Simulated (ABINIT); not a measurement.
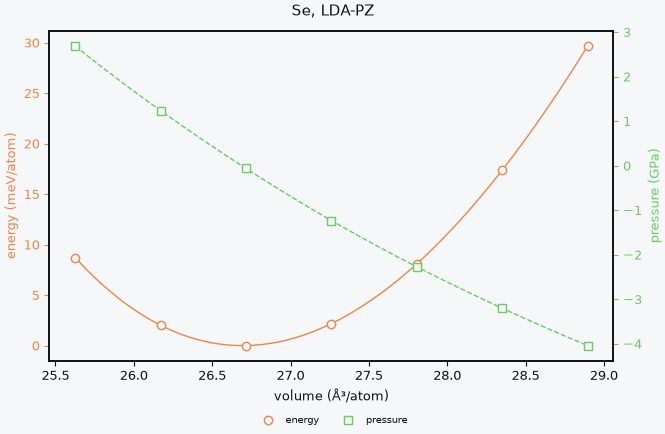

Plotted: energy and pressure against volume for Se, space group P3_121 (No. 152).

Cell as given: a = 4.366 Å, b = 4.366 Å, c = 4.954 Å, α = 90.00°, β = 90.00°, γ = 120.00°; 3 atoms.

Method: plane-wave DFT, no spin polarisation; energies at scaled volumes of the given cell, shape and fractions fixed, counted from the fit's minimum, third-order Birch-Murnaghan fit (ABINIT 10.8.3). Level: LDA-PZ.

```
         setting                      value
          k mesh                      7×7×6
     occupations                Fermi–Dirac
  smearing width                    0.05 eV
      potentials           JTH PAW LDA v2.0
     wave cutoff                   408.2 eV
program settings  ecut fine grid 816.342 eV
```

Question: What equilibrium volume and bulk modulus follow from the curve?

Answer: A third-order Birch–Murnaghan fit gives V0 = 26.70 Å³/atom, B0 = 60.5 GPa and B′ = 4.5.

Question: What does the pressure do across the range?

Answer: It falls from 2.69 GPa at volume 25.63 Å³/atom to −4.04 GPa at 28.90 Å³/atom, and changes sign near 26.69 Å³/atom.

Note: pressures at fixed basis lie under the slope of the energies; shape and atomic fractions are frozen while scaling, which makes layered, chain and framework solids too stiff.

The LDA-PZ equation of state behind this (3 atoms in its input) took 2.1 min on one thread of Arm Neoverse V1. Launch command: `abinit run.abi > log 2>&1`. The host was shared, so the time is rough.
